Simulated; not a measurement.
# BaCr₂As₂: which moments are parallel?

BaCr₂As₂ in the tetragonal space group I4/mmm. Collinear spins, PBEsol. Red arrows stand for moments up, blue ones for moments down; the arrows' direction in space is only a way to draw them. Other atoms are drawn small. Thin lines mark a cell that repeats in the calculation.

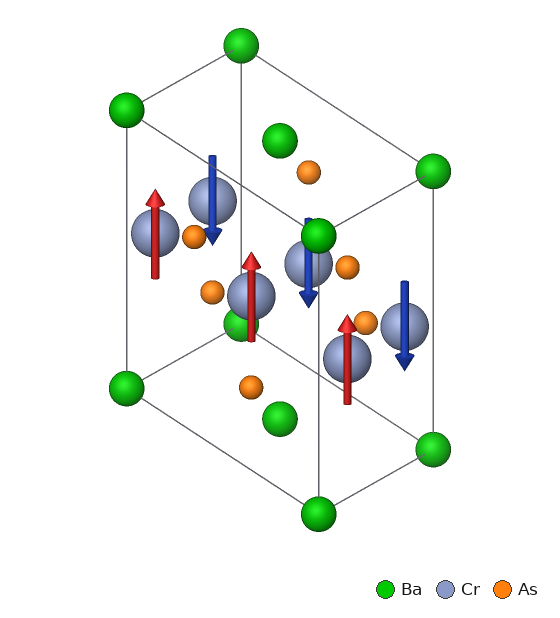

The Cr atoms carry 2.25 μB each, as the program attributes them to the atoms. Counted once each, as many moments point up as down, so the order is antiferromagnetic; the picture shows some atoms more than once. Seen from any one Cr atom, of the 4 Cr at 2.92 Å, 2 are parallel and 2 antiparallel; all four Cr at 4.13 Å are antiparallel; all four Cr at 5.84 Å are parallel. One run doesn't tell whether another order has a lower energy.

The run (SCF, PBEsol, spin-polarised, BaCr2As2, 10 atoms, k-mesh 14×14×7, cutoff 420 eV) took 1.9 min on 4 threads of Arm Neoverse V2, shared host.
